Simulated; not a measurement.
Molecular dynamics, with input and output: C5H4FN

C5H4FN, computed with RKS r2SCAN/6-31G*.

The geometry comes from this level: PBE0-D4/def2-TZVP. Figures and captions count atoms from 1; the log counts them from 0 in places.

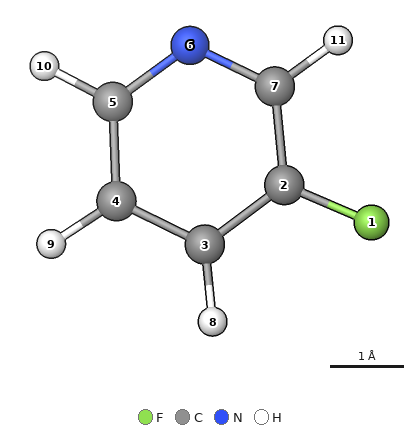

Fig. 1: The starting structure (ball-and-stick view, seen on its broad side; atoms are numbered from 1 in the order of the input).

Input file:
```yaml
crystal:
  periodic: [false, false, false]
  atoms:
    - {symbol: F, position_ang: [-0.548209, -2.501770, -0.214984]}
    - {symbol: C, position_ang: [-0.267153, -1.196811, -0.174567]}
    - {symbol: C, position_ang: [0.003851, -0.587959, 1.032043]}
    - {symbol: C, position_ang: [0.287648, 0.767487, 1.004741]}
    - {symbol: C, position_ang: [0.283997, 1.428553, -0.214782]}
    - {symbol: N, position_ang: [0.020913, 0.828615, -1.370152]}
    - {symbol: C, position_ang: [-0.251561, -0.468665, -1.351399]}
    - {symbol: H, position_ang: [-0.009525, -1.161908, 1.950560]}
    - {symbol: H, position_ang: [0.509050, 1.304645, 1.918982]}
    - {symbol: H, position_ang: [0.503094, 2.490806, -0.264103]}
    - {symbol: H, position_ang: [-0.466803, -0.959894, -2.295839]}
basis:
  gaussian: {orbitals: "6-31G*"}
hamiltonian: {xc: {name: r2SCAN}}
md: {timestep: 1 fs, n_steps: 20, ensemble: nvt_nose_hoover, temperature: 700, initial_velocities: maxwell_boltzmann, seed: 753}
```

Hardware: 4 threads of AMD EPYC, 23 GiB of memory available, shared host.

Command:
```bash
dft run in.yaml --threads 4 --pin off --events-out ev --progress --plain --max-ram 10444MiB
```

The program's output:
```
Functional definition: r2SCAN
  name "r2SCAN"
  cite "Furness, Kaplan, Ning, Perdew & Sun, J. Phys. Chem. Lett. 11, 8208 (2020) doi:10.1021/acs.jpclett.0c02405"
  cite "Furness, Kaplan, Ning, Perdew & Sun, J. Phys. Chem. Lett. 11, 9248 (2020) doi:10.1021/acs.jpclett.0c03077"
  parent r2scan
  parameter k0 = 0.174
  parameter k1 = 0.065
  parameter a1 = 4.9479
  exchange = r2scan_x(k0 = k0, k1 = k1, a1 = a1)
  correlation = r2scan_c
1291 factors; their error is unknown
mean field evaluation 1: about -9445.5935 eV, gradient 5.0e1 eV
mean field evaluation 2: about -9440.8806 eV, gradient 6.6e1 eV
mean field evaluation 4: about -9451.3702 eV, gradient 4.9e0 eV
mean field evaluation 8: about -9451.4294 eV, gradient 4.0e-2 eV
mean field evaluation 16: about -9451.3145 eV, gradient 5.4e-4 eV
mean field -9451.31451559 eV, -347.3294021167 hartree, gradient 2.4e-5 eV, S^2 0.000000; 0 other end points of the search recorded, 0 dependent functions left out
the calculation of the forces begins
reference -9451.31452162 eV, -347.3294023386 hartree; 25, 25 occupied and 88, 88 virtual orbitals, 1291 factors
md step     0: t =     0.00 fs  T =   700.0 K  F+E_penalty+E_count = -9451.31451559 eV  E_kin = 0.814338 eV  conserved = -9450.50017759 eV  (31 SCF iters)
these checks for a lower state are left out or cut short: starts, cluster_reference, orbital_swaps, neighbouring_geometries, increment
1291 factors; their error is unknown
mean field -9451.17600259 eV, -347.3243118582 hartree, gradient 2.0e-5 eV, S^2 0.000000; 0 other end points of the search recorded, 0 dependent functions left out
[... from here on the field's lines of each further geometry are left out, up to the last ...]
md step     1: t =     1.00 fs  T =   589.4 K  F+E_penalty+E_count = -9451.17600259 eV  E_kin = 0.685716 eV  conserved = -9450.49028941 eV  (32 SCF iters)
md step     2: t =     2.00 fs  T =   414.2 K  F+E_penalty+E_count = -9450.95267474 eV  E_kin = 0.481826 eV  conserved = -9450.47087162 eV  (32 SCF iters)
md step     3: t =     3.00 fs  T =   372.8 K  F+E_penalty+E_count = -9450.91042586 eV  E_kin = 0.433676 eV  conserved = -9450.47682518 eV  (33 SCF iters)
md step     4: t =     4.00 fs  T =   417.4 K  F+E_penalty+E_count = -9450.97720591 eV  E_kin = 0.485592 eV  conserved = -9450.49178440 eV  (33 SCF iters)
md step     5: t =     5.00 fs  T =   382.7 K  F+E_penalty+E_count = -9450.93568067 eV  E_kin = 0.445242 eV  conserved = -9450.49074285 eV  (33 SCF iters)
md step     6: t =     6.00 fs  T =   254.9 K  F+E_penalty+E_count = -9450.77780394 eV  E_kin = 0.296486 eV  conserved = -9450.48176262 eV  (32 SCF iters)
md step     7: t =     7.00 fs  T =   137.9 K  F+E_penalty+E_count = -9450.63372653 eV  E_kin = 0.160430 eV  conserved = -9450.47385534 eV  (33 SCF iters)
md step     8: t =     8.00 fs  T =   133.7 K  F+E_penalty+E_count = -9450.62700925 eV  E_kin = 0.155543 eV  conserved = -9450.47212946 eV  (33 SCF iters)
md step     9: t =     9.00 fs  T =   256.5 K  F+E_penalty+E_count = -9450.77905431 eV  E_kin = 0.298356 eV  conserved = -9450.48155221 eV  (32 SCF iters)
md step    10: t =    10.00 fs  T =   390.4 K  F+E_penalty+E_count = -9450.94756780 eV  E_kin = 0.454132 eV  conserved = -9450.49464950 eV  (32 SCF iters)
md step    11: t =    11.00 fs  T =   392.8 K  F+E_penalty+E_count = -9450.94897353 eV  E_kin = 0.457012 eV  conserved = -9450.49365221 eV  (33 SCF iters)
md step    12: t =    12.00 fs  T =   292.6 K  F+E_penalty+E_count = -9450.81401971 eV  E_kin = 0.340445 eV  conserved = -9450.47571808 eV  (32 SCF iters)
md step    13: t =    13.00 fs  T =   279.7 K  F+E_penalty+E_count = -9450.79466900 eV  E_kin = 0.325381 eV  conserved = -9450.47184816 eV  (33 SCF iters)
md step    14: t =    14.00 fs  T =   395.4 K  F+E_penalty+E_count = -9450.94488679 eV  E_kin = 0.459952 eV  conserved = -9450.48803496 eV  (32 SCF iters)
md step    15: t =    15.00 fs  T =   475.2 K  F+E_penalty+E_count = -9451.04253916 eV  E_kin = 0.552866 eV  conserved = -9450.49351367 eV  (32 SCF iters)
md step    16: t =    16.00 fs  T =   434.4 K  F+E_penalty+E_count = -9450.98733260 eV  E_kin = 0.505342 eV  conserved = -9450.48664112 eV  (33 SCF iters)
md step    17: t =    17.00 fs  T =   339.9 K  F+E_penalty+E_count = -9450.86846673 eV  E_kin = 0.395366 eV  conserved = -9450.47847622 eV  (33 SCF iters)
md step    18: t =    18.00 fs  T =   296.3 K  F+E_penalty+E_count = -9450.81241838 eV  E_kin = 0.344708 eV  conserved = -9450.47371987 eV  (32 SCF iters)
md step    19: t =    19.00 fs  T =   360.1 K  F+E_penalty+E_count = -9450.88974970 eV  E_kin = 0.418939 eV  conserved = -9450.47751933 eV  (50 SCF iters)
the calculation of the forces begins
reference -9451.03776474 eV, -347.3192317108 hartree; 25, 25 occupied and 88, 88 virtual orbitals, 1291 factors
1291 factors; their error is unknown
mean field evaluation 192: about -9451.0378 eV, gradient 2.1e-5 eV
mean field -9451.03775867 eV, -347.3192314876 hartree, gradient 2.1e-5 eV, S^2 0.000000; 1 other end points of the search recorded, 0 dependent functions left out
the calculation of the forces begins
reference -9451.03776474 eV, -347.3192317108 hartree; 25, 25 occupied and 88, 88 virtual orbitals, 1291 factors
md step    20: t =    20.00 fs  T =   477.4 K  F+E_penalty+E_count = -9451.03775867 eV  E_kin = 0.555380 eV  conserved = -9450.49002899 eV  (51 SCF iters)
```

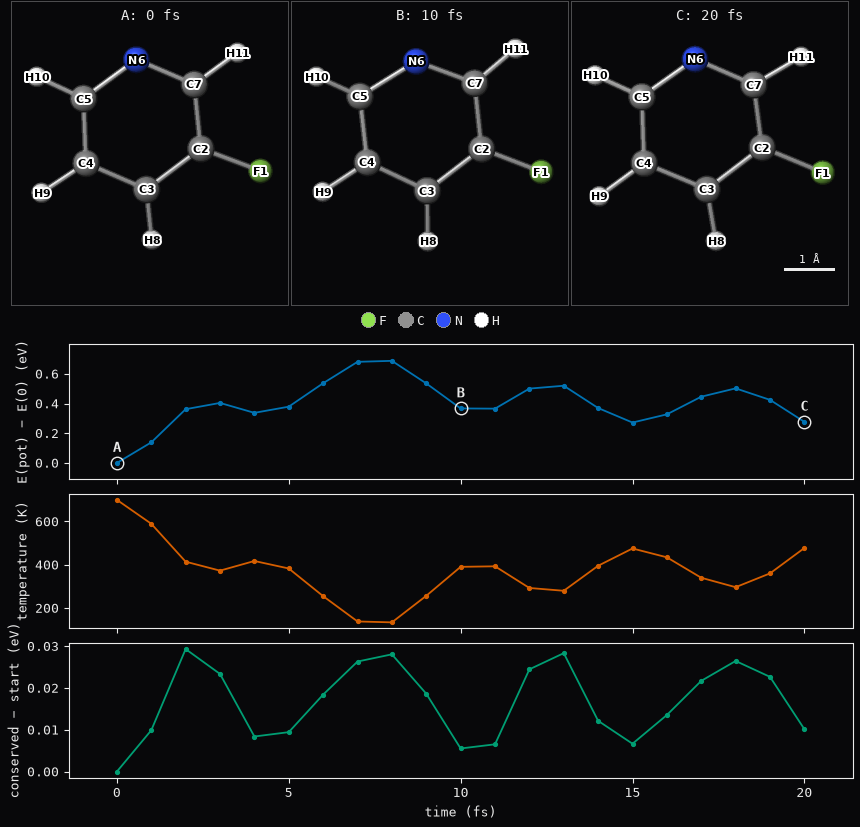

Fig. 2: Frames of the molecular dynamics (ball-and-stick, seen at a tilt) above the curves, on which the letters mark them. The trajectory kept here has 21 frames over 20 fs. The temperature starts at 700 K, ranges from 134 to 700 K and averages 376 K over the second half. The potential energy ends 0.277 eV above its first value. The conserved quantity stays within 0.029 eV. After an unweighted best fit of the last frame on the first, the root-mean-square displacement is 0.08 Å.

```
Total energy: -9451.03776474 eV, -347.3192317108 hartree
Atom 0 at    -0.572159    -2.561600    -0.197040 Å, force     0.103722     1.278532    -0.270878 eV/Å
Atom 1 at    -0.307606    -1.213189    -0.195092 Å, force     0.550996     0.059013     1.388189 eV/Å
Atom 2 at     0.043372    -0.594899     1.013185 Å, force    -0.183420    -0.012151     0.486255 eV/Å
Atom 3 at     0.284009     0.798935     1.024543 Å, force     0.376717    -0.625578     0.392579 eV/Å
Atom 4 at     0.249755     1.472344    -0.219282 Å, force     0.019928    -1.240556     1.152442 eV/Å
Atom 5 at     0.078937     0.865900    -1.387835 Å, force    -1.023338    -1.272921    -0.267887 eV/Å
Atom 6 at    -0.247635    -0.458287    -1.342485 Å, force     0.058527    -0.439672    -1.465750 eV/Å
Atom 7 at     0.086240    -1.243201     1.902940 Å, force     0.048124     0.508264    -0.164794 eV/Å
Atom 8 at     0.612863     1.318164     1.974379 Å, force    -0.613703    -0.543276    -1.138274 eV/Å
Atom 9 at     0.347063     2.524631    -0.217766 Å, force     0.400143     1.259352    -0.275809 eV/Å
Atom 10 at    -0.449548    -1.058715    -2.261705 Å, force     0.262305     1.028993     0.163928 eV/Å
Dipole moment:     0.050833     0.052956     0.413382 e Å
```

Trajectory as extended XYZ (Å, eV, eV/Å), 9 of the 21 frames kept, from step=0 to step=20:
```
11
Properties=species:S:1:pos:R:3:forces:R:3 step=0 time_fs=0.0 energy=-9451.31452 temperature=700.0
F    -0.5482   -2.5018   -0.2150   -0.1063  -0.4960  -0.0108
C    -0.2672   -1.1968   -0.1746   -0.0187  -0.0678  -0.0372
C     0.0039   -0.5880    1.0320    0.0115  -0.1411   0.3507
C     0.2876    0.7675    1.0047    0.0745   0.1817   0.3067
C     0.2840    1.4286   -0.2148    0.0828   0.3157   0.1348
N     0.0209    0.8286   -1.3702    0.0005   0.3588  -0.6402
C    -0.2516   -0.4687   -1.3514   -0.0743  -0.2284  -0.2204
H    -0.0095   -1.1619    1.9506   -0.0042  -0.0905   0.1265
H     0.5091    1.3046    1.9190    0.0352   0.0799   0.1553
H     0.5031    2.4908   -0.2641    0.0318   0.1617  -0.0208
H    -0.4668   -0.9599   -2.2958   -0.0326  -0.0740  -0.1445
11
Properties=species:S:1:pos:R:3:forces:R:3 step=2 time_fs=2.0 energy=-9450.95268 temperature=414.2
F    -0.5488   -2.5037   -0.2129   -0.1520  -0.6057   0.0568
C    -0.2732   -1.2004   -0.1629   -0.0592   0.0447  -1.1237
C     0.0097   -0.5921    1.0325   -0.0397   0.6976  -1.2888
C     0.2969    0.7543    0.9968   -0.6332  -0.1916  -2.3326
C     0.2661    1.4490   -0.2058    0.7611   0.7201  -0.6414
N     0.0320    0.8169   -1.3659    0.0566   1.4852  -0.2739
C    -0.2586   -0.4660   -1.3627    0.4599   0.3005   2.4063
H     0.0008   -1.1025    1.9310   -0.0364  -1.2728   1.8281
H     0.4467    1.2755    1.8496    0.6985   1.6100   2.9860
H     0.5570    2.5486   -0.2936   -0.5479  -1.4454   0.2772
H    -0.4222   -0.8754   -2.2971   -0.5078  -1.3426  -1.8940
11
Properties=species:S:1:pos:R:3:forces:R:3 step=5 time_fs=5.0 energy=-9450.93568 temperature=382.7
F    -0.5503   -2.5089   -0.2096   -0.1942  -0.6007   0.0994
C    -0.2826   -1.2058   -0.1527   -0.1174  -0.1814  -2.0080
C     0.0182   -0.5955    1.0276   -0.1371  -0.7499   1.1358
C     0.3075    0.7367    0.9747   -0.3398   3.2833   1.4648
C     0.2440    1.4829   -0.1967    1.0813  -1.0942  -1.2460
N     0.0489    0.8074   -1.3607   -0.0714   2.3108  -0.0171
C    -0.2668   -0.4613   -1.3675    0.3226  -0.7296   0.2115
H     0.0137   -1.0915    2.0070   -0.0338  -0.1933  -0.5308
H     0.3964    1.3203    1.9174    0.3381  -0.5894  -0.4163
H     0.5973    2.5366   -0.3165   -0.6227  -0.8090   0.4123
H    -0.3873   -0.8351   -2.4035   -0.2258  -0.6466   0.8944
11
Properties=species:S:1:pos:R:3:forces:R:3 step=8 time_fs=8.0 energy=-9450.62701 temperature=133.7
F    -0.5527   -2.5168   -0.2059   -0.2344  -0.5481   0.0233
C    -0.2927   -1.2122   -0.1564    0.0506  -0.0521  -1.6140
C     0.0258   -0.6031    1.0294   -0.1392  -0.6888   1.6628
C     0.3151    0.7402    0.9610   -0.6239   3.4136   3.1841
C     0.2291    1.5076   -0.1959    0.5009  -4.2326  -0.8713
N     0.0653    0.8117   -1.3559   -0.4747   1.7852  -0.3033
C    -0.2723   -0.4609   -1.3694    0.4853  -0.6630  -0.7870
H     0.0238   -1.1045    2.0519   -0.0152   0.3301  -1.6569
H     0.3792    1.3323    1.9746    0.3348  -1.2345  -1.8118
H     0.5923    2.4744   -0.3078    0.2442   2.0053   0.0904
H    -0.3742   -0.8545   -2.4512   -0.1284  -0.1151   2.0838
11
Properties=species:S:1:pos:R:3:forces:R:3 step=10 time_fs=10.0 energy=-9450.94757 temperature=390.4
F    -0.5549   -2.5235   -0.2034   -0.2596  -0.5116  -0.0864
C    -0.2994   -1.2168   -0.1655    0.3063   0.3686  -0.7587
C     0.0303   -0.6111    1.0370   -0.1445   0.6712  -0.5172
C     0.3179    0.7563    0.9639   -1.0052   1.1223   1.9988
C     0.2217    1.5092   -0.1992    1.0740  -2.7865  -0.7232
N     0.0747    0.8209   -1.3536   -0.7743   1.0222  -0.6980
C    -0.2742   -0.4634   -1.3734    0.7468   0.0914   0.7065
H     0.0298   -1.1001    2.0086    0.0099  -0.2934  -0.2557
H     0.3837    1.2842    1.9331    0.4575  -0.1764  -0.3931
H     0.5931    2.5065   -0.2949   -0.1923   0.8400   0.1192
H    -0.3721   -0.8759   -2.3896   -0.2184  -0.3478   0.6079
11
Properties=species:S:1:pos:R:3:forces:R:3 step=12 time_fs=12.0 energy=-9450.81402 temperature=292.6
F    -0.5576   -2.5313   -0.2010   -0.2548  -0.3628  -0.2082
C    -0.3050   -1.2202   -0.1771    0.5543   0.7431   0.2298
C     0.0343   -0.6168    1.0429   -0.1962   2.1394  -2.9949
C     0.3174    0.7758    0.9728   -1.4136  -1.9138  -0.8646
C     0.2177    1.5019   -0.2047    1.7602  -0.3001  -0.3579
N     0.0820    0.8329   -1.3533   -1.0426   0.1258  -1.1455
C    -0.2736   -0.4656   -1.3749    1.0076   1.1366   2.8602
H     0.0361   -1.1078    1.9573    0.0529  -1.1328   1.5922
H     0.4060    1.2316    1.8814    0.6980   1.5866   2.5079
H     0.5863    2.5694   -0.2776   -0.7975  -1.0956   0.1285
H    -0.3785   -0.9119   -2.3076   -0.3684  -0.9263  -1.7476
11
Properties=species:S:1:pos:R:3:forces:R:3 step=15 time_fs=15.0 energy=-9451.04254 temperature=475.2
F    -0.5626   -2.5440   -0.1982   -0.1603   0.2015  -0.3376
C    -0.3101   -1.2208   -0.1922    0.7080   0.6684   1.3727
C     0.0391   -0.6135    1.0355   -0.2563   1.0721  -0.9819
C     0.3084    0.7939    0.9830   -0.8353  -1.8204   1.5244
C     0.2222    1.4901   -0.2145    1.5510   0.8455   0.5928
N     0.0874    0.8509   -1.3590   -1.3022  -1.0399  -1.5569
C    -0.2669   -0.4627   -1.3621    0.6220   0.1473   0.3228
H     0.0499   -1.1872    1.9725    0.0849   0.2435  -0.3786
H     0.4864    1.2538    1.9568    0.1483   0.3549  -0.2787
H     0.5210    2.5840   -0.2447   -0.5738  -1.2201  -0.1074
H    -0.4116   -1.0197   -2.2931    0.0137   0.5471  -0.1716
11
Properties=species:S:1:pos:R:3:forces:R:3 step=18 time_fs=18.0 energy=-9450.81242 temperature=296.3
F    -0.5683   -2.5558   -0.1970   -0.0044   0.9083  -0.3393
C    -0.3102   -1.2169   -0.1980    0.6470   0.2057   1.7003
C     0.0422   -0.6022    1.0204   -0.1993  -0.2149   0.9375
C     0.2936    0.7989    1.0022    0.2106  -0.6914   2.4400
C     0.2373    1.4821   -0.2202    0.4283  -1.5212   1.2365
N     0.0849    0.8628   -1.3739   -1.2536  -1.4573  -1.0894
C    -0.2558   -0.4583   -1.3461    0.1063  -0.8158  -2.0244
H     0.0704   -1.2519    1.9680    0.0375   1.1948  -1.4071
H     0.5789    1.3134    2.0273   -0.6810  -0.8597  -2.2896
H     0.4113    2.5160   -0.2206    0.3180   1.6095  -0.2982
H    -0.4443   -1.0868   -2.3028    0.3905   1.6421   1.1336
11
Properties=species:S:1:pos:R:3:forces:R:3 step=20 time_fs=20.0 energy=-9451.03776 temperature=477.4
F    -0.5722   -2.5616   -0.1970    0.1037   1.2785  -0.2709
C    -0.3076   -1.2132   -0.1951    0.5510   0.0590   1.3882
C     0.0434   -0.5949    1.0132   -0.1834  -0.0122   0.4863
C     0.2840    0.7989    1.0245    0.3767  -0.6256   0.3926
C     0.2498    1.4723   -0.2193    0.0199  -1.2406   1.1524
N     0.0789    0.8659   -1.3878   -1.0233  -1.2729  -0.2679
C    -0.2476   -0.4583   -1.3425    0.0585  -0.4397  -1.4658
H     0.0862   -1.2432    1.9029    0.0481   0.5083  -0.1648
H     0.6129    1.3182    1.9744   -0.6137  -0.5433  -1.1383
H     0.3471    2.5246   -0.2178    0.4001   1.2594  -0.2758
H    -0.4495   -1.0587   -2.2617    0.2623   1.0290   0.1639
```

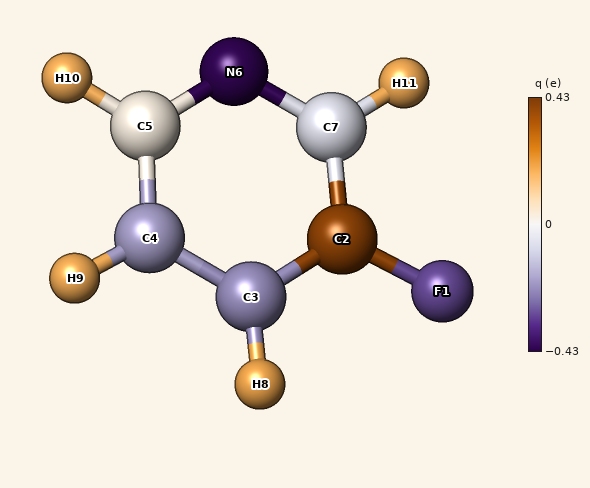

Fig. 3: Mulliken charges, as the colour of each atom (ball-and-stick view, seen at a tilt; atoms are numbered from 1 in the order of the input). By element: F −0.30, C −0.21 to +0.40, N −0.41 and H +0.18 to +0.19 e.

Results in brief:

- outcome: finished
- mean temperature over the second half: 376 K
- trajectory: 20 steps, 20 fs
- ensemble: nvt_nose_hoover
- temperature in the input: 700 K
- time step: 1 fs
- potential energy (last step): −9451.0378 eV
- SCF solution under orbital rotations (last step): stable
- largest force (length of the vector) (last step): 1.693 eV/Å
- dipole moment (last step): 2.02 D
- wall time: 36 s (CPU time 2.2 min)
- peak memory: 0.57 GiB

Notes:

So short a trajectory is not equilibrated. The mean temperature stays far from the 700 K of the thermostat over the second half: the run isn't equilibrated.
